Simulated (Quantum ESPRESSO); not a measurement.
# Monolayer T-SnSe2, strain -1 %: surface electronic structure, part 3 of 4

Aim: the bands that angle-resolved photoemission would see on monolayer T-SnSe2, strain -1 %, and the vacuum level. Spin–orbit coupling is left out of the bands unless a step names it.

Quantum ESPRESSO 7.5; DFT, PBEsol, plane waves, ultrasoft GBRV pseudopotentials, scalar-relativistic.

So far, gap on the k-mesh (eV): step 3 (relaxing the atoms) 0.730.

### 4. Self-consistent run

The self-consistent run comes first.

scf.in reads:

```
&control
  calculation = 'scf'
  prefix = 'pes'
  outdir = './tmp'
  pseudo_dir = './pp'
  tprnfor = .true.
/
&system
  ibrav = 0
  nat = 3
  ntyp = 2
  ecutwfc = 40.0
  ecutrho = 200.0
  occupations = 'smearing'
  nbnd = 21
  smearing = 'fd'
  degauss = 0.00147
/
&electrons
  conv_thr = 1.8e-08
  mixing_beta = 0.3
  electron_maxstep = 120
  mixing_mode = 'local-TF'
/
ATOMIC_SPECIES
Se 78.9710 se_pbesol_v1.uspp.F.UPF
Sn 118.7100 sn_pbesol_v1.4.uspp.F.UPF
CELL_PARAMETERS angstrom
 3.772890090 0.000000000 0.000000000
 -1.886445040 3.267417140 0.000000000
 0.000000000 0.000000000 18.055727680
ATOMIC_POSITIONS crystal
Se 0.333333330 0.666666670 0.588133170
Sn 0.000000000 0.000000000 0.500000000
Se 0.666666670 0.333333330 0.411866830
K_POINTS automatic
12 12 1 0 0 0
```

On the command line:

```console
OMP_NUM_THREADS=1 mpirun -n 4 pw.x -nk 4 -in scf.in > scf.out
```

What it wrote:

```text
[banner, memory and clock lines left out]
Program PWSCF v.7.5 starts

          URL

     Message from routine setup:
     using ibrav=0 with symmetry is DISCOURAGED, use correct ibrav instead

     G-vector sticks info

     bravais-lattice index     =            0
     lattice parameter (alat)  =       7.1297  a.u.
     unit-cell volume          =    1502.0706 (a.u.)^3
     number of atoms/cell      =            3
     number of atomic types    =            2
     number of electrons       =        26.00
     number of Kohn-Sham states=           21
     kinetic-energy cutoff     =      40.0000  Ry
     charge density cutoff     =     200.0000  Ry
     scf convergence threshold =      1.8E-08
     mixing beta               =       0.3000
     number of iterations used =            8  local-TF  mixing
     Exchange-correlation= SLA  PW   PSX  PSC
                           (   1   4  10   8   0   0   0)

     celldm(1)=   7.129729  celldm(2)=   0.000000  celldm(3)=   0.000000
     celldm(4)=   0.000000  celldm(5)=   0.000000  celldm(6)=   0.000000

     crystal axes: (cart. coord. in units of alat)
               a(1) = (   1.000000   0.000000   0.000000 )
               a(2) = (  -0.500000   0.866025   0.000000 )
               a(3) = (   0.000000   0.000000   4.785649 )

     reciprocal axes: (cart. coord. in units 2 pi/alat)
               b(1) = (  1.000000  0.577351 -0.000000 )
               b(2) = (  0.000000  1.154701  0.000000 )
               b(3) = (  0.000000 -0.000000  0.208958 )

     PseudoPot. # 1 for Se read from file:
     ./pp/se_pbesol_v1.uspp.F.UPF
     Pseudo is Ultrasoft + core correction, Zval =  6.0
     Generated by new atomic code, or converted to UPF format
     Using radial grid of  877 points,  6 beta functions with:
                l(1) =   0
                l(2) =   0
                l(3) =   1
                l(4) =   1
                l(5) =   2
                l(6) =   2
     Q(r) pseudized with  8 coefficients,  rinner =    1.300   1.300   1.300
                                                       1.300   1.300

     PseudoPot. # 2 for Sn read from file:
     ./pp/sn_pbesol_v1.4.uspp.F.UPF
     Pseudo is Ultrasoft + core correction, Zval = 14.0
     Generated by new atomic code, or converted to UPF format
     Using radial grid of  891 points,  6 beta functions with:
                l(1) =   0
                l(2) =   0
                l(3) =   1
                l(4) =   1
                l(5) =   2
                l(6) =   2
     Q(r) pseudized with  8 coefficients,  rinner =    1.350   1.350   1.350
                                                       1.350   1.350

     atomic species   valence    mass     pseudopotential
     Se                6.00    78.97100     Se( 1.00)
     Sn               14.00   118.71000     Sn( 1.00)

     12 Sym. Ops., with inversion, found

   Cartesian axes

     site n.     atom                  positions (alat units)
         1        Se     tau(   1) = (  -0.0000000   0.5773500   2.8145989  )
         2        Sn     tau(   2) = (   0.0000000   0.0000000   2.3928245  )
         3        Se     tau(   3) = (   0.5000000   0.2886750   1.9710501  )

     number of k points=    19  Fermi-Dirac smearing, width (Ry)=  0.0015
                       cart. coord. in units 2pi/alat
        k(    1) = (   0.0000000   0.0000000   0.0000000), wk =   0.0138889
        k(    2) = (   0.0000000   0.0962251   0.0000000), wk =   0.0833333
        k(    3) = (   0.0000000   0.1924502   0.0000000), wk =   0.0833333
        k(    4) = (   0.0000000   0.2886753   0.0000000), wk =   0.0833333
        k(    5) = (   0.0000000   0.3849004   0.0000000), wk =   0.0833333
        k(    6) = (   0.0000000   0.4811254   0.0000000), wk =   0.0833333
        k(    7) = (   0.0000000  -0.5773505   0.0000000), wk =   0.0416667
        k(    8) = (   0.0833333   0.1443376   0.0000000), wk =   0.0833333
        k(    9) = (   0.0833333   0.2405627   0.0000000), wk =   0.1666667
        k(   10) = (   0.0833333   0.3367878   0.0000000), wk =   0.1666667
        k(   11) = (   0.0833333   0.4330129   0.0000000), wk =   0.1666667
        k(   12) = (   0.0833333   0.5292380   0.0000000), wk =   0.1666667
        k(   13) = (   0.1666667   0.2886753   0.0000000), wk =   0.0833333
        k(   14) = (   0.1666667   0.3849004   0.0000000), wk =   0.1666667
        k(   15) = (   0.1666667   0.4811254   0.0000000), wk =   0.1666667
        k(   16) = (   0.1666667   0.5773505   0.0000000), wk =   0.0833333
        k(   17) = (   0.2500000   0.4330129   0.0000000), wk =   0.0833333
        k(   18) = (   0.2500000   0.5292380   0.0000000), wk =   0.1666667
        k(   19) = (   0.3333333   0.5773505   0.0000000), wk =   0.0277778

     Dense  grid:    71643 G-vectors     FFT dimensions: (  36,  36, 160)

     Smooth grid:    51335 G-vectors     FFT dimensions: (  30,  30, 144)

     Initial potential from superposition of free atoms

     starting charge      24.9998, renormalised to      26.0000

     negative rho (up, down):  2.176E-04 0.000E+00
     Starting wfcs are   17 randomized atomic wfcs +    4 random wfcs

     per-process dynamical memory:    60.4 Mb

     Self-consistent Calculation

     iteration #  1     ecut=    40.00 Ry     beta= 0.30
     Davidson diagonalization with overlap
     ethr =  1.00E-02,  avg # of iterations =  9.4

     negative rho (up, down):  1.078E-04 0.000E+00

     total energy              =    -245.70779469 Ry
     estimated scf accuracy    <       0.46324109 Ry

     iteration #  2     ecut=    40.00 Ry     beta= 0.30
     Davidson diagonalization with overlap
     ethr =  1.78E-03,  avg # of iterations =  1.1

     negative rho (up, down):  7.426E-05 0.000E+00

     total energy              =    -245.51765784 Ry
     estimated scf accuracy    <       0.29996671 Ry

     iteration #  3     ecut=    40.00 Ry     beta= 0.30
     Davidson diagonalization with overlap
     ethr =  1.15E-03,  avg # of iterations =  2.3

     negative rho (up, down):  6.437E-05 0.000E+00

     total energy              =    -245.58804160 Ry
     estimated scf accuracy    <       0.00740424 Ry

     iteration #  4     ecut=    40.00 Ry     beta= 0.30
     Davidson diagonalization with overlap
     ethr =  2.85E-05,  avg # of iterations =  8.0

     negative rho (up, down):  1.117E-04 0.000E+00

     total energy              =    -245.58727317 Ry
     estimated scf accuracy    <       0.00336566 Ry

     iteration #  5     ecut=    40.00 Ry     beta= 0.30
     Davidson diagonalization with overlap
     ethr =  1.29E-05,  avg # of iterations =  2.2

     negative rho (up, down):  1.134E-04 0.000E+00

     total energy              =    -245.58681319 Ry
     estimated scf accuracy    <       0.00145061 Ry

     iteration #  6     ecut=    40.00 Ry     beta= 0.30
     Davidson diagonalization with overlap
     ethr =  5.58E-06,  avg # of iterations =  2.5

     negative rho (up, down):  1.442E-04 0.000E+00

     total energy              =    -245.58717339 Ry
     estimated scf accuracy    <       0.00001577 Ry

     iteration #  7     ecut=    40.00 Ry     beta= 0.30
     Davidson diagonalization with overlap
     ethr =  6.06E-08,  avg # of iterations =  6.5

     negative rho (up, down):  1.748E-04 0.000E+00

     total energy              =    -245.58720751 Ry
     estimated scf accuracy    <       0.00000670 Ry

     iteration #  8     ecut=    40.00 Ry     beta= 0.30
     Davidson diagonalization with overlap
     ethr =  2.58E-08,  avg # of iterations =  2.6

     negative rho (up, down):  2.512E-04 0.000E+00

     total energy              =    -245.58720777 Ry
     estimated scf accuracy    <       0.00000466 Ry

     iteration #  9     ecut=    40.00 Ry     beta= 0.30
     Davidson diagonalization with overlap
     ethr =  1.79E-08,  avg # of iterations =  3.5

     negative rho (up, down):  2.727E-04 0.000E+00

     total energy              =    -245.58720852 Ry
     estimated scf accuracy    <       0.00000029 Ry

     iteration # 10     ecut=    40.00 Ry     beta= 0.30
     Davidson diagonalization with overlap
     ethr =  1.10E-09,  avg # of iterations =  4.5

     negative rho (up, down):  3.256E-04 0.000E+00

     total energy              =    -245.58720855 Ry
     estimated scf accuracy    <       0.00000015 Ry

     iteration # 11     ecut=    40.00 Ry     beta= 0.30
     Davidson diagonalization with overlap
     ethr =  5.83E-10,  avg # of iterations =  2.7

     negative rho (up, down):  3.354E-04 0.000E+00

     total energy              =    -245.58720854 Ry
     estimated scf accuracy    <       0.00000009 Ry

     iteration # 12     ecut=    40.00 Ry     beta= 0.30
     Davidson diagonalization with overlap
     ethr =  3.49E-10,  avg # of iterations =  2.3

     negative rho (up, down):  3.400E-04 0.000E+00

     End of self-consistent calculation

          k = 0.0000 0.0000 0.0000 (  6411 PWs)   bands (ev):

   -22.7529 -22.7529 -22.7075 -22.6952 -22.6952 -15.4147 -14.0074  -7.4222
    -2.9338  -2.0871  -2.0871  -1.6784  -1.6784   0.0714   1.4728   3.0300
     3.0300   3.8369   4.0709   4.8827   6.2251

          k = 0.0000 0.0962 0.0000 (  6405 PWs)   bands (ev):

   -22.7559 -22.7497 -22.7053 -22.6975 -22.6951 -15.3439 -13.9552  -7.4298
    -2.9049  -2.7600  -2.3349  -2.0839  -1.6145   0.4788   1.9459   2.8455
     3.2031   4.0049   4.1327   5.0493   6.1079

          k = 0.0000 0.1925 0.0000 (  6387 PWs)   bands (ev):

   -22.7651 -22.7416 -22.7045 -22.6976 -22.6943 -15.1363 -13.8103  -7.4920
    -3.9078  -2.9797  -2.7878  -2.7054  -1.6251   0.7222   2.2416   3.3736
     3.6023   4.2444   4.4301   5.3805   5.6691

          k = 0.0000 0.2887 0.0000 (  6410 PWs)   bands (ev):

   -22.7791 -22.7327 -22.7114 -22.6910 -22.6882 -14.8086 -13.6095  -7.7193
    -4.9114  -3.6650  -3.2426  -2.5991  -1.7316   0.2464   2.4767   3.8425
     3.9670   4.4885   4.9909   5.2208   5.9035

          k = 0.0000 0.3849 0.0000 (  6412 PWs)   bands (ev):

   -22.7941 -22.7271 -22.7178 -22.6842 -22.6783 -14.3993 -13.4204  -8.1628
    -5.6399  -4.0640  -3.6119  -2.4811  -1.8619  -0.3464   2.5270   3.6726
     4.1378   4.5729   5.2577   5.7745   6.3547

          k = 0.0000 0.4811 0.0000 (  6436 PWs)   bands (ev):

   -22.8055 -22.7251 -22.7222 -22.6772 -22.6710 -13.9906 -13.3317  -8.6208
    -6.1102  -4.1405  -3.8489  -2.4531  -1.9603  -0.7564   2.4477   3.5515
     4.1426   4.1691   6.0073   6.5564   7.1013

          k = 0.0000-0.5774 0.0000 (  6412 PWs)   bands (ev):

   -22.8097 -22.7247 -22.7237 -22.6743 -22.6683 -13.7767 -13.3477  -8.8122
    -6.2811  -4.1176  -3.9303  -2.4726  -1.9963  -0.8923   2.4007   3.6459
     3.8173   4.1663   6.9413   7.0181   7.2605

          k = 0.0833 0.1443 0.0000 (  6407 PWs)   bands (ev):

   -22.7613 -22.7449 -22.7014 -22.7013 -22.6943 -15.2047 -13.8566  -7.4639
    -3.4045  -3.2284  -2.8504  -2.0539  -1.8778   0.7873   2.4885   2.7273
     3.5921   4.2602   4.2682   5.3294   5.7768

          k = 0.0833 0.2406 0.0000 (  6396 PWs)   bands (ev):

[...]
3.8713   4.5444   4.7458   5.3901   5.7881

          k = 0.0833 0.3368 0.0000 (  6405 PWs)   bands (ev):

[...]
3.9668   4.7245   5.1777   5.5370   6.1621

          k = 0.0833 0.4330 0.0000 (  6428 PWs)   bands (ev):

[...]
4.0142   4.4961   5.6944   6.2409   6.7585

          k = 0.0833 0.5292 0.0000 (  6430 PWs)   bands (ev):

[...]
3.9552   4.1051   6.5498   7.0648   7.5405

          k = 0.1667 0.2887 0.0000 (  6403 PWs)   bands (ev):

[...]
4.0118   4.9400   5.1240   5.6193   6.0083

          k = 0.1667 0.3849 0.0000 (  6403 PWs)   bands (ev):

[...]
4.2638   5.0078   5.6011   6.0638   6.3825

          k = 0.1667 0.4811 0.0000 (  6418 PWs)   bands (ev):

[...]
4.2183   4.7604   6.2961   6.8195   7.2865

          k = 0.1667 0.5774 0.0000 (  6430 PWs)   bands (ev):

   -22.7958 -22.7386 -22.7154 -22.6818 -22.6696 -13.6434 -13.3054  -8.8375
    -6.0367  -4.8637  -4.3546  -2.6147  -2.4354  -0.0727   3.4287   3.5834
     4.0848   4.6244   7.1641   7.2147   7.4488

          k = 0.2500 0.4330 0.0000 (  6423 PWs)   bands (ev):

   -22.7856 -22.7450 -22.7090 -22.6923 -22.6695 -13.8678 -13.2625  -8.6165
    -5.7004  -5.1534  -4.2410  -2.9918  -2.2324   0.3285   3.0788   3.9008
     4.6723   5.8292   5.8504   6.3102   6.8132

          k = 0.2500 0.5292 0.0000 (  6451 PWs)   bands (ev):

   -22.7826 -22.7517 -22.7066 -22.6899 -22.6705 -13.5656 -13.2770  -8.8527
    -5.7482  -5.3067  -4.6979  -2.7989  -2.4081   0.1832   3.3335   3.7250
     4.7980   5.7085   6.8939   6.9957   7.3304

          k = 0.3333 0.5774 0.0000 (  6453 PWs)   bands (ev):

   -22.7676 -22.7676 -22.6973 -22.6973 -22.6716 -13.3657 -13.3657  -8.9233
    -5.4842  -5.4842  -5.1158  -2.6050  -2.6050   0.1757   3.5549   3.5549
     5.0387   6.5619   7.1475   7.1475   7.2168

     the Fermi energy is    -1.2421 ev

!    total energy              =    -245.58720859 Ry
     estimated scf accuracy    <       0.00000001 Ry
     smearing contrib. (-TS)   =      -0.00000000 Ry
     internal energy E=F+TS    =    -245.58720859 Ry

     The total energy is F=E-TS. E is the sum of the following terms:
     one-electron contribution =    -706.39936170 Ry
     hartree contribution      =     360.42330085 Ry
     xc contribution           =    -101.43615737 Ry
     ewald contribution        =     201.82500963 Ry

     convergence has been achieved in  12 iterations

     negative rho (up, down):  3.400E-04 0.000E+00

     Forces acting on atoms (cartesian axes, Ry/au):

     atom    1 type  1   force =     0.00000000    0.00000000    0.00238276
     atom    2 type  2   force =     0.00000000    0.00000000    0.00000000
     atom    3 type  1   force =     0.00000000   -0.00000000   -0.00238276

     Total force =     0.003370     Total SCF correction =     0.000106

     XML data file, charge density, pseudopotentials, collected wavefunctions

                                        0.00s GPU  (     289 calls)
```

It took 24 s on 4 MPI ranks of Arm Neoverse V1, shared host; 95 s of CPU time.

Numbers from this step:

```
free energy       : -3341.3842 eV
Fermi energy      : -1.242 eV
gap on the k-mesh : 0.7221 eV
```

### 5. Planar potential and vacuum level

pp.x writes the bare plus Hartree potential and average.x takes its planar mean, whose flat part in the vacuum is the vacuum level.

pp.in reads:

```
&inputpp
  prefix = 'pes'
  outdir = './tmp'
  filplot = 'v.dat'
  plot_num = 11
/
```

average.in reads:

```
1
v.dat
1.0
400
3
3.779
```

On the command line:

```console
OMP_NUM_THREADS=1 pp.x -in pp.in > pp.out
OMP_NUM_THREADS=1 average.x < average.in > average.out
```

What it wrote:

```text
[banner, memory and clock lines left out]
Program POST-PROC v.7.5 starts

          URL

     ./tmp/pes.save/

     IMPORTANT: XC functional enforced from input :
     Exchange-correlation= PBESOL
                           (   1   4  10   8   0   0   0)
     Any further DFT definition will be discarded
     Please, verify this is what you really want

     G-vector sticks info

     negative rho (up, down):  3.400E-04 0.000E+00

     Calling punch_plot, plot_num =  11
     Writing data to file  v.dat
     Message from routine chdens:
     namelist plot not found or invalid, exiting
```

The job ended after 2.1 s (1 MPI rank).

This step gave:

- ionisation potential, upper face: 5.923 eV
- upper vacuum level less the lowest empty level (Kohn–Sham affinity): 5.201 eV
- ionisation potential, lower face: 5.923 eV

From the valence-band maximum. The planar mean, electrostatic potential by z:

| z (Å) | planar mean, electrostatic potential (eV) |
| --- | --- |
| 0 | 5.92 |
| 1 | 5.92 |
| 2 | 5.92 |
| 3 | 5.92 |
| 4 | 5.92 |
| 5 | 5.89 |
| 6 | 5.35 |
| 7 | -4.65 |
| 8 | -5.10 |
| 9 | -11.6 |
| 10 | -4.55 |
| 11 | -5.88 |
| 12 | 5.24 |
| 13 | 5.89 |
| 14 | 5.92 |
| 15 | 5.92 |
| 16 | 5.92 |
| 17 | 5.92 |
| 18 | 5.92 |

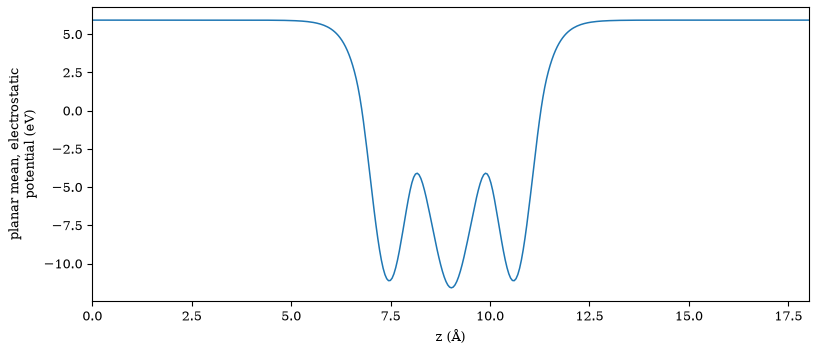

Planar mean, electrostatic potential against z.

[end of part 3 of 4]

[Logs are printed without paths, hosts, clocks, repeated set-up lines and the standing remarks that a program may print on its own settings, such as how far it seeks lower states.]

[Hosts, paths, dates, database ids (printed as entryN), source tags and the programs' standing remarks are cut or masked in the printed files.]

[Maps of the electrostatic potential energy from the unnamed code leave out the sawtooth potential of an applied field or a dipole correction, so their vacuum need not be flat; work functions include it.]
